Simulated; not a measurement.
**The antisite F_O (site 2) in VO2F (Cc) at charge +1**

Aim: the structure, spin and electronic states of F_O (site 2) in VO2F (Cc) with charge +1. The model is a cell of 64 host atoms with 1 O taken out and 1 F put in.

Method: plane-wave PAW DFT, PBEsol; relaxation and single points of a defect supercell at fixed charge in a uniform background.

### Step 1. Starting point

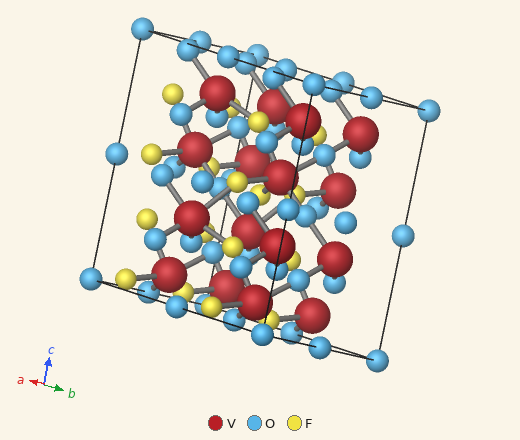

Start, viewed slightly off an axis; vanadium red, oxygen blue, fluorine yellow. Bonds to atoms that aren't drawn are left out. Some periodic images of atoms are drawn too.

The cell holds 64 atoms: 16 V, 31 O and 17 F. Its edges and angles: a = 10.492 Å, b = 10.492 Å, c = 10.358 Å, α = 119.4°, β = 119.4°, γ = 58.5°. It derives from VO2F (space group Cc). Nearest the centre at fractional (0.550, 0.745, 0.555): F61 at 0.00 Å, V58 at 1.61 Å, V17 at 2.23 Å, O14 at 2.59 Å, O60 at 2.63 Å, F32 at 2.64 Å, F64 at 2.64 Å, F23 at 2.65 Å. The cell carries charge +1.

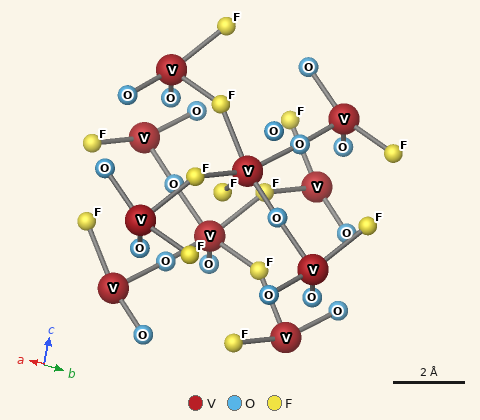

The atoms within 5 Å of the centre. Bonds to atoms that aren't drawn are left out.

Known beforehand: the electronic dielectric constant, principal values (4.32, 4.78, 6.43), and the static one, principal values (7.47, 17.42, 45.45), from a response run on this crystal (DFPT, PBEsol) at that run's own cell.

The cell's shortest repeat is 10.3 Å.

### Step 2. Geometry, PBEsol

Each atom starts 0.05 Å or so off its site in a random direction. Forces are taken at one point at (¼, ¼, ¼). The cell holds 1 electron fewer than the neutral one, with a uniform background that keeps it neutral on the whole.

Contents of qp1.relax/input.yaml:

```yaml
crystal:
  lattice:
    - [9.1549039, -5.12504429, -0.00491974]
    - [9.1549039, 5.12504429, -0.00491974]
    - [-5.82112496, 0.0, 8.56778155]
  atoms:
    - { symbol: V, position: [0.38322631, 0.11783034, 0.39806361] }
    - { symbol: V, position: [0.11783034, 0.38322631, 0.14806361] }
    - { symbol: O, position: [0.24473451, 0.04972783, 0.30481959] }
    - { symbol: O, position: [-0.00486438, 0.51556765, 0.27941629] }
    - { symbol: O, position: [0.04972783, 0.24473451, 0.05481959] }
    - { symbol: O, position: [0.51556765, -0.00486438, 0.02941629] }
    - { symbol: F, position: [0.27176588, 0.30079637, 0.33587651] }
    - { symbol: F, position: [0.30079637, 0.27176588, 0.08587651] }
    - { symbol: V, position: [0.38322631, 0.11783034, 0.89806361] }
    - { symbol: V, position: [0.11783034, 0.38322631, 0.64806361] }
    - { symbol: O, position: [0.24473451, 0.04972783, 0.80481959] }
    - { symbol: O, position: [-0.00486438, 0.51556765, 0.77941629] }
    - { symbol: O, position: [0.04972783, 0.24473451, 0.55481959] }
    - { symbol: O, position: [0.51556765, -0.00486438, 0.52941629] }
    - { symbol: F, position: [0.27176588, 0.30079637, 0.83587651] }
    - { symbol: F, position: [0.30079637, 0.27176588, 0.58587651] }
    - { symbol: V, position: [0.38322631, 0.61783034, 0.39806361] }
    - { symbol: V, position: [0.11783034, 0.88322631, 0.14806361] }
    - { symbol: O, position: [0.24473451, 0.54972783, 0.30481959] }
    - { symbol: O, position: [-0.00486438, 1.01556765, 0.27941629] }
    - { symbol: O, position: [0.04972783, 0.74473451, 0.05481959] }
    - { symbol: O, position: [0.51556765, 0.49513562, 0.02941629] }
    - { symbol: F, position: [0.27176588, 0.80079637, 0.33587651] }
    - { symbol: F, position: [0.30079637, 0.77176588, 0.08587651] }
    - { symbol: V, position: [0.38322631, 0.61783034, 0.89806361] }
    - { symbol: V, position: [0.11783034, 0.88322631, 0.64806361] }
    - { symbol: O, position: [0.24473451, 0.54972783, 0.80481959] }
    - { symbol: O, position: [-0.00486438, 1.01556765, 0.77941629] }
    - { symbol: O, position: [0.04972783, 0.74473451, 0.55481959] }
    - { symbol: O, position: [0.51556765, 0.49513562, 0.52941629] }
    - { symbol: F, position: [0.27176588, 0.80079637, 0.83587651] }
    - { symbol: F, position: [0.30079637, 0.77176588, 0.58587651] }
    - { symbol: V, position: [0.88322631, 0.11783034, 0.39806361] }
    - { symbol: V, position: [0.61783034, 0.38322631, 0.14806361] }
    - { symbol: O, position: [0.74473451, 0.04972783, 0.30481959] }
    - { symbol: O, position: [0.49513562, 0.51556765, 0.27941629] }
    - { symbol: O, position: [0.54972783, 0.24473451, 0.05481959] }
    - { symbol: O, position: [1.01556765, -0.00486438, 0.02941629] }
    - { symbol: F, position: [0.77176588, 0.30079637, 0.33587651] }
    - { symbol: F, position: [0.80079637, 0.27176588, 0.08587651] }
    - { symbol: V, position: [0.88322631, 0.11783034, 0.89806361] }
    - { symbol: V, position: [0.61783034, 0.38322631, 0.64806361] }
    - { symbol: O, position: [0.74473451, 0.04972783, 0.80481959] }
    - { symbol: O, position: [0.49513562, 0.51556765, 0.77941629] }
    - { symbol: O, position: [0.54972783, 0.24473451, 0.55481959] }
    - { symbol: O, position: [1.01556765, -0.00486438, 0.52941629] }
    - { symbol: F, position: [0.77176588, 0.30079637, 0.83587651] }
    - { symbol: F, position: [0.80079637, 0.27176588, 0.58587651] }
    - { symbol: V, position: [0.88322631, 0.61783034, 0.39806361] }
    - { symbol: V, position: [0.61783034, 0.88322631, 0.14806361] }
    - { symbol: O, position: [0.74473451, 0.54972783, 0.30481959] }
    - { symbol: O, position: [0.49513562, 1.01556765, 0.27941629] }
    - { symbol: O, position: [0.54972783, 0.74473451, 0.05481959] }
    - { symbol: O, position: [1.01556765, 0.49513562, 0.02941629] }
    - { symbol: F, position: [0.77176588, 0.80079637, 0.33587651] }
    - { symbol: F, position: [0.80079637, 0.77176588, 0.08587651] }
    - { symbol: V, position: [0.88322631, 0.61783034, 0.89806361] }
    - { symbol: V, position: [0.61783034, 0.88322631, 0.64806361] }
    - { symbol: O, position: [0.74473451, 0.54972783, 0.80481959] }
    - { symbol: O, position: [0.49513562, 1.01556765, 0.77941629] }
    - { symbol: F, position: [0.54972783, 0.74473451, 0.55481959] }
    - { symbol: O, position: [1.01556765, 0.49513562, 0.52941629] }
    - { symbol: F, position: [0.77176588, 0.80079637, 0.83587651] }
    - { symbol: F, position: [0.80079637, 0.77176588, 0.58587651] }
  host:
    repeats: [2, 2, 2]
    atoms:
      - { symbol: V, position: [0.76645262, 0.23566067, 0.79612723] }
      - { symbol: V, position: [0.23566067, 0.76645262, 0.29612723] }
      # ... 6 more atoms of the perfect host
total_charge: 1
basis:
  ecutwfc: 420
  xc_grid: 2
hamiltonian:
  xc: pbesol
kpoints:
  mp_grid: { grid: [1, 1, 1], shift: [0.25, 0.25, 0.25] }
scf:
  occupations: { method: fixed }
  max_iter: 60
output:
  forces: true
  charged_corrections:
    epsilon: [[5.36, 0.0, -1.05], [0.0, 4.78, 0.0], [-1.05, 0.0, 5.39]]
    static_epsilon: [[25.77, 0.0, -18.98], [0.0, 17.42, 0.0], [-18.98, 0.0, 27.15]]
    defect_position: [0.549728, 0.744735, 0.55482]
relax:
  f_tol: 0.02
  max_steps: 80
  random_displacement: { amplitude: 0.05, seed: 7167 }
checkpoint:
  write: "../qp1.relax.run"
  compress: false
  write_wavefunctions: true
  write_every: 100000
```

On the command line:

```console
$ dft run input.yaml --threads 4 --pin off --max-ram 7536MiB --backend cpu --events-out ev --progress --plain --runs-dir out
```

Numbers of over 12 decimals in the logs are rounded to 6 here.

The program printed:

```text
[... repeated set-up lines and file paths are left out, and long positions are rounded to six places ...]
Engine: dft, aarch64-unknown-linux-gnu
Pseudopotentials: kind: paw
Pseudopotential: V, paw, valence charge 13, recommended cutoff 420 eV (normal), V.paw
Pseudopotential: O, paw, valence charge 6, recommended cutoff 420 eV (normal), O.paw
Pseudopotential: F, paw, valence charge 7, recommended cutoff 420 eV (normal), F.paw
Functional definition: PBEsol
  exchange = pbesol_x
  correlation = pbesol_c
Crystal: 64 atoms, lattice volume = 803.695 Å³
Basis set: ecut = 420 eV, 15709 PW (Γ), exchange–correlation on 144×144×144 points (8 copies of the dense FFT grid, shifted against one another)
Bands: 320, of which v1, the nominal top of the filled ones, is band 256 counted from 1 (255 counted from 0)
Symmetry: 1 space group operations
k-points: 1
Non-local potential: V, projectors of the file, l = 0: 3, l = 1: 2, l = 2: 3, l = 3: 1
Non-local potential: O, projectors of the file, l = 0: 2, l = 1: 2, l = 2: 1
Non-local potential: F, projectors of the file, l = 0: 2, l = 1: 2, l = 2: 1
PAW form: soft (Blöchl's): semilocal exchange-correlation on the pseudo side does not see the compensation charge
PAW frozen core: V, regenerated for the run's functional, and the local potential with it (the file was generated under x = pbe(κ = 0.804, μ = 0.219515), c = pbe(β = 0.066725))
PAW frozen core: O, regenerated for the run's functional, and the local potential with it (the file was generated under x = pbe(κ = 0.804, μ = 0.219515), c = pbe(β = 0.066725))
PAW frozen core: F, regenerated for the run's functional, and the local potential with it (the file was generated under x = pbe(κ = 0.804, μ = 0.219515), c = pbe(β = 0.066725))
PAW one-centre angular grid: V, 590 points (default); XC on 64 Gauss nodes
PAW one-centre angular grid: O, 110 points (default); XC on 64 Gauss nodes
PAW one-centre angular grid: F, 110 points (default); XC on 64 Gauss nodes
Initial density: superposition of atomic densities (neutral atoms scaled as one to the charged cell's electrons: chi_scale 0, normalization atom), corrected by the library's trained network
Initial wavefunctions: pseudopotential atomic-orbital guess
Functional: x = pbesol(κ = 0.804, μ = 0.123457), c = pbesol(β = 0.046)
SCF iter   1: F=—  HF=-77194.227656 eV  |F-HF|=—  |Δ(HF+E_count)|=         —  Δρ=2.51e-2  dr2=5.62e0  ethr=1.77e-3  ⟨swp⟩=3.0  Hψ=917  notcnv=0  defer=58
preconditioner: auto → Resta (q_TF=auto, 2.531 Å⁻¹)  ε∞=7.4  [insulator: Δε(μ)=1.273 eV  Ē_g=10.110 eV  n_scr=210 (ndim 8)  ℏωp=25.7 eV  f_vac=0.194  ε∞_Penn≈7.4]
SCF iter   2: F=—  HF=-77194.433837 eV  |F-HF|=—  |Δ(HF+E_count)|=   2.06e-1  Δρ=3.07e-2  dr2=7.66e0  ethr=1.10e-3  ⟨swp⟩=2.0  Hψ=463  notcnv=0  defer=58
SCF iter   3: F=—  HF=-77193.539767 eV  |F-HF|=—  |Δ(HF+E_count)|=   8.94e-1  Δρ=6.74e-3  dr2=3.67e-1  ethr=1.10e-3  ⟨swp⟩=2.0  Hψ=400  notcnv=0  defer=62
SCF iter   4: F=—  HF=-77193.493944 eV  |F-HF|=—  |Δ(HF+E_count)|=   4.58e-2  Δρ=3.89e-3  dr2=1.67e-1  ethr=7.17e-5  ⟨swp⟩=3.0  Hψ=473  notcnv=0  defer=62
SCF iter   5: F=—  HF=-77193.478328 eV  |F-HF|=—  |Δ(HF+E_count)|=   1.56e-2  Δρ=1.76e-3  dr2=3.83e-2  ethr=3.26e-5  ⟨swp⟩=3.0  Hψ=591  notcnv=0  defer=59
SCF iter   6: F=—  HF=-77193.474008 eV  |F-HF|=—  |Δ(HF+E_count)|=   4.32e-3  Δρ=8.75e-4  dr2=8.85e-3  ethr=7.48e-6  ⟨swp⟩=3.0  Hψ=506  notcnv=0  defer=62
SCF iter   7: F=—  HF=-77193.472618 eV  |F-HF|=—  |Δ(HF+E_count)|=   1.39e-3  Δρ=5.08e-4  dr2=3.38e-3  ethr=1.73e-6  ⟨swp⟩=2.0  Hψ=496  notcnv=0  defer=60
SCF iter   8: F=—  HF=-77193.472323 eV  |F-HF|=—  |Δ(HF+E_count)|=   2.96e-4  Δρ=3.23e-4  dr2=1.17e-3  ethr=6.61e-7  ⟨swp⟩=2.0  Hψ=409  notcnv=0  defer=62
SCF iter   9: F=—  HF=-77193.472299 eV  |F-HF|=—  |Δ(HF+E_count)|=   2.39e-5  Δρ=1.95e-4  dr2=3.48e-4  ethr=2.29e-7  ⟨swp⟩=2.0  Hψ=388  notcnv=0  defer=60
SCF iter  10: F=—  HF=-77193.472371 eV  |F-HF|=—  |Δ(HF+E_count)|=   7.23e-5  Δρ=1.26e-4  dr2=1.64e-4  ethr=6.80e-8  ⟨swp⟩=2.0  Hψ=438  notcnv=0  defer=60
SCF iter  11: F=—  HF=-77193.472378 eV  |F-HF|=—  |Δ(HF+E_count)|=   6.82e-6  Δρ=8.60e-5  dr2=7.56e-5  ethr=3.21e-8  ⟨swp⟩=2.0  Hψ=459  notcnv=0  defer=60
SCF iter  12: F=—  HF=-77193.472381 eV  |F-HF|=—  |Δ(HF+E_count)|=   3.29e-6  Δρ=3.30e-5  dr2=1.19e-5  ethr=1.48e-8  ⟨swp⟩=2.0  Hψ=388  notcnv=0  defer=60
SCF iter  13: F=—  HF=-77193.472394 eV  |F-HF|=—  |Δ(HF+E_count)|=   1.22e-5  Δρ=4.17e-5  dr2=1.68e-5  ethr=1.95e-9  ⟨swp⟩=4.0  Hψ=825  notcnv=0
SCF iter  14: F=-77193.472391 eV  HF=-77193.472393 eV  |F-HF|=2.46e-6  |Δ(HF+E_count)|=   4.84e-7  Δρ=2.30e-5  dr2=5.22e-6  ethr=1.95e-9  ⟨swp⟩=2.0  Hψ=943  notcnv=0
SCF 1 converged in 14 iterations: F = -77193.472391 eV  dr2 = 5.22e-6
  greatest PAW one-centre occupation: 1.000 electrons in one spin orbital (limit 2), on the V atom at site 57 (counted from 0), in its partial waves of l = 0
relax step   1: F+E_penalty+E_count = -77193.47239063 eV  Δ(F+E_penalty+E_count) = +0.000e0 eV  max|allowed force component| = 4.751e0 eV/Å  Δτ_max = 0.0000 Å  (14 SCF iters, dr2 threshold 1.00e-5 eV, accepted)
[... the SCF cycles and remarks between the steps are left out from here to the last step ...]
relax step   2: F+E_penalty+E_count = -77195.25838139 eV  Δ(F+E_penalty+E_count) = -1.786e0 eV  max|allowed force component| = 2.707e0 eV/Å  Δτ_max = 0.1146 Å  (9 SCF iters, dr2 threshold 1.00e-4 eV, accepted)
relax step   3: F+E_penalty+E_count = -77195.94403808 eV  Δ(F+E_penalty+E_count) = -6.857e-1 eV  max|allowed force component| = 9.335e-1 eV/Å  Δτ_max = 0.2000 Å  (10 SCF iters, dr2 threshold 1.00e-4 eV, accepted)
relax step   4: F+E_penalty+E_count = -77196.16662098 eV  Δ(F+E_penalty+E_count) = -2.226e-1 eV  max|allowed force component| = 2.624e-1 eV/Å  Δτ_max = 0.2000 Å  (10 SCF iters, dr2 threshold 1.00e-4 eV, accepted)
relax step   5: F+E_penalty+E_count = -77196.09263071 eV  Δ(F+E_penalty+E_count) = +7.399e-2 eV  max|allowed force component| = 4.504e-1 eV/Å  Δτ_max = 0.1546 Å  (12 SCF iters, dr2 threshold 5.44e-6 eV, rejected (line search))
relax step   6: F+E_penalty+E_count = -77196.24852768 eV  Δ(F+E_penalty+E_count) = -8.191e-2 eV  max|allowed force component| = 6.948e-2 eV/Å  Δτ_max = 0.0773 Å  (15 SCF iters, accepted)
relax step   7: F+E_penalty+E_count = -77196.25155422 eV  Δ(F+E_penalty+E_count) = -3.027e-3 eV  max|allowed force component| = 6.800e-2 eV/Å  Δτ_max = 0.0235 Å  (11 SCF iters, accepted)
relax step   8: F+E_penalty+E_count = -77196.25270909 eV  Δ(F+E_penalty+E_count) = -1.155e-3 eV  max|allowed force component| = 6.033e-2 eV/Å  Δτ_max = 0.0359 Å  (13 SCF iters, accepted)
relax step   9: F+E_penalty+E_count = -77196.25450693 eV  Δ(F+E_penalty+E_count) = -1.798e-3 eV  max|allowed force component| = 8.300e-2 eV/Å  Δτ_max = 0.0325 Å  (10 SCF iters, dr2 threshold 2.86e-6 eV, accepted)
relax step  10: F+E_penalty+E_count = -77196.25606409 eV  Δ(F+E_penalty+E_count) = -1.557e-3 eV  max|allowed force component| = 3.934e-2 eV/Å  Δτ_max = 0.0120 Å  (7 SCF iters, dr2 threshold 5.42e-6 eV, accepted)
SCF iter   1: F=—  HF=-77196.256922 eV  |F-HF|=—  |Δ(HF+E_count)|=         —  Δρ=4.44e-4  dr2=9.47e-4  ethr=2.04e-6  ⟨swp⟩=4.0  Hψ=629  notcnv=0  defer=62
SCF iter   2: F=—  HF=-77196.256716 eV  |F-HF|=—  |Δ(HF+E_count)|=   2.06e-4  Δρ=3.03e-4  dr2=5.72e-4  ethr=1.85e-7  ⟨swp⟩=2.0  Hψ=498  notcnv=0  defer=58
SCF iter   3: F=—  HF=-77196.256642 eV  |F-HF|=—  |Δ(HF+E_count)|=   7.46e-5  Δρ=1.82e-4  dr2=2.22e-4  ethr=1.12e-7  ⟨swp⟩=2.0  Hψ=418  notcnv=0  defer=59
SCF iter   4: F=—  HF=-77196.256690 eV  |F-HF|=—  |Δ(HF+E_count)|=   4.85e-5  Δρ=9.21e-5  dr2=5.87e-5  ethr=4.33e-8  ⟨swp⟩=2.0  Hψ=405  notcnv=0  defer=58
SCF iter   5: F=—  HF=-77196.256490 eV  |F-HF|=—  |Δ(HF+E_count)|=   2.00e-4  Δρ=2.33e-5  dr2=5.57e-6  ethr=1.15e-8  ⟨swp⟩=2.0  Hψ=418  notcnv=0  defer=58
SCF iter   6: F=—  HF=-77196.256489 eV  |F-HF|=—  |Δ(HF+E_count)|=   3.77e-7  Δρ=1.77e-5  dr2=3.45e-6  ethr=1.09e-9  ⟨swp⟩=2.0  Hψ=437  notcnv=0  defer=58
SCF iter   7: F=—  HF=-77196.256489 eV  |F-HF|=—  |Δ(HF+E_count)|=   2.37e-7  Δρ=8.40e-6  dr2=7.91e-7  ethr=6.74e-10  ⟨swp⟩=2.0  Hψ=406  notcnv=0  defer=58
SCF iter   8: F=—  HF=-77196.256489 eV  |F-HF|=—  |Δ(HF+E_count)|=   7.96e-9  Δρ=3.45e-6  dr2=1.40e-7  ethr=1.55e-10  ⟨swp⟩=2.0  Hψ=404  notcnv=0  defer=58
SCF iter   9: F=-77196.256489 eV  HF=-77196.256489 eV  |F-HF|=2.64e-8  |Δ(HF+E_count)|=   5.93e-8  Δρ=2.77e-6  dr2=7.30e-8  ethr=1.95e-11  ⟨swp⟩=4.0  Hψ=942  notcnv=0
SCF 11 converged in 9 iterations: F = -77196.256489 eV  dr2 = 7.30e-8
relax step  11: F+E_penalty+E_count = -77196.25648929 eV  Δ(F+E_penalty+E_count) = -4.252e-4 eV  max|allowed force component| = 8.060e-3 eV/Å  Δτ_max = 0.0036 Å  (9 SCF iters, accepted)
NSCF: frozen V_eff on 1 k-points
the band table was solved once a step of the walk had ended and its energy, with any forces and stress, was formed, with the checks that follow a solve (1221 applications of the Hamiltonian). They found nothing against the state; [...]
SCF converged after 9 iterations
Free energy (F): -77196.256489 eV
Harris-Foulkes:  -77196.256489 eV  (|F-HF|=2.64e-8)
Internal energy: -77196.256489 eV  (E = F + TS)
E sigma→0 (E₀):  -77196.256489 eV
Fermi energy:    3.494413 eV
--- Per-component energies (eV) ---
  E_band       = -6436.819037
  E_kinetic    = 14224.082614
  E_local      = -50670.828896  (includes V_loc(G=0)·N_el)
  E_nonlocal   = 1942.818548
  E_hartree    = 20269.767810
  E_xc         = -5623.846609
  E_vxc        = -7201.325443  (∫ρ·V_xc dr)
  E_paw        = -25325.010135  (= ΣΔE_a)
  E_vpaw       = -5271.211881  (= ΣTr[D̂ρ^β])
  E_aug_tail   = 0.113498  (compensation charges beyond the density's cutoff)
  E_ewald      = -32017.563635
  E_core_change = 4.210316  (= ΣΔE_core)
  E_smearing   = -0.000000  (= −TS)
  E_closure    = 0.000000  (closes the sum)
  E_deformation_potential = 13.112178  (in the stress; not in F)
  Σ components = -77196.256489   (vs F -77196.256489, Δ=0.00e0)
--- Forces (eV/Å), atoms counted from 1 ---
  atom   1  V      0.00161191    -0.00282504     0.00037871
  atom   2  V      0.00723877    -0.00282516     0.00134338
  [... 11 atoms left out ...]
  atom  14  O     -0.00073704    -0.00055915    -0.00108428
  [... 2 atoms left out ...]
  atom  17  V      0.00391819    -0.00403785     0.00154579
  [... 5 atoms left out ...]
  atom  23  F      0.00364643     0.00805919    -0.00323400
  [... 6 atoms left out ...]
  atom  30  O      0.00343366     0.00041639     0.00077680
  [... 1 atom left out ...]
  atom  32  F     -0.00321639     0.00252001    -0.00079691
  [... 25 atoms left out ...]
  atom  58  V     -0.00520971     0.00338659    -0.00001462
  [... 1 atom left out ...]
  atom  60  O      0.00201507    -0.00612521    -0.00364431
  atom  61  F     -0.00097539     0.00155867    -0.00138528
  [... 1 atom left out ...]
  atom  63  F      0.00034320    -0.00394804     0.00293863
  atom  64  F      0.00215376    -0.00294934    -0.00038480
  max |Σ_I F_I| component: 8.24e-5 eV/Å
--- Charged-cell corrections in eV (Makov–Payne, q = +1.000 e, ε = [[25.770, 0.000, -18.980], [0.000, 17.420, 0.000], [-18.980, 0.000, 27.150]]) ---
  F (periodic)     = -77196.256489  (uncorrected; the corrections below are reported, never added to it)
  E_corr1          = +0.114289  (monopole, q²α_M/2ε̄L, of the cell on which ε is isotropic)
  F Makov-Payne    = -77196.142200  (F + E_corr1; no measured alignment; for a localised charge, not one spread in a band: unchecked)
  no potential alignment in this run, which stands beside a crystal: run the host's input off dft write-host-input, and read the two finished runs by dft place-levels (neither reads a slab, a wire or a sheet, whose cell leaves a vacuum)
--- Band table (eV) ---
  k-point 0: bands = ["-61.0305", "-60.7570", "-60.6736", "-60.4895", [... 312 left out ...] "8.7607", "8.9682", "9.1374", "9.3475"]
--- Relaxed structure (11 steps of the walk, 10 accepted, 0 SCFs on fresh bases) ---
  F+E_penalty+E_count = -77196.25648929 eV   max|allowed force component| = 8.060e-3 eV/Å
  atoms:
    - { symbol: V, position: [0.379720, 0.125319, 0.393394] }
    - { symbol: V, position: [0.108571, 0.385324, 0.142285] }
    [... 11 atoms left out ...]
    - { symbol: O, position: [0.521174, -0.001860, 0.531316] }
    [... 2 atoms left out ...]
    - { symbol: V, position: [0.380345, 0.615087, 0.392770] }
    [... 5 atoms left out ...]
    - { symbol: F, position: [0.270726, 0.801388, 0.339995] }
    [... 6 atoms left out ...]
    - { symbol: O, position: [0.516861, 0.494735, 0.526576] }
    [... 1 atom left out ...]
    - { symbol: F, position: [0.303990, 0.764808, 0.584419] }
    [... 25 atoms left out ...]
    - { symbol: V, position: [0.626082, 0.912404, 0.665969] }
    [... 1 atom left out ...]
    - { symbol: O, position: [0.493808, 1.021941, 0.776188] }
    - { symbol: F, position: [0.563622, 0.748002, 0.567911] }
    [... 1 atom left out ...]
    - { symbol: F, position: [0.768608, 0.806000, 0.845541] }
    - { symbol: F, position: [0.799553, 0.768569, 0.585914] }
```

Elapsed: 2.5 min, on 4 threads of Arm Neoverse V2, shared host; peak memory 1.7 GiB; 9.7 min of CPU time.

(Part 1 of 2 ends here.)

[Logs are printed without paths, hosts, clocks, repeated set-up lines and the standing remarks that a program may print on its own settings, such as how far it seeks lower states.]

[Hosts, paths, dates, database ids (printed as entryN), source tags and the programs' standing remarks are cut or masked in the printed files.]

[A defect's name tells the site on which it was built; relaxed atoms can leave that site.]

[For some hosts the program warned that the k-mesh of the response run may be too coarse for force constants and the static dielectric constant; such warnings are not shown here.]
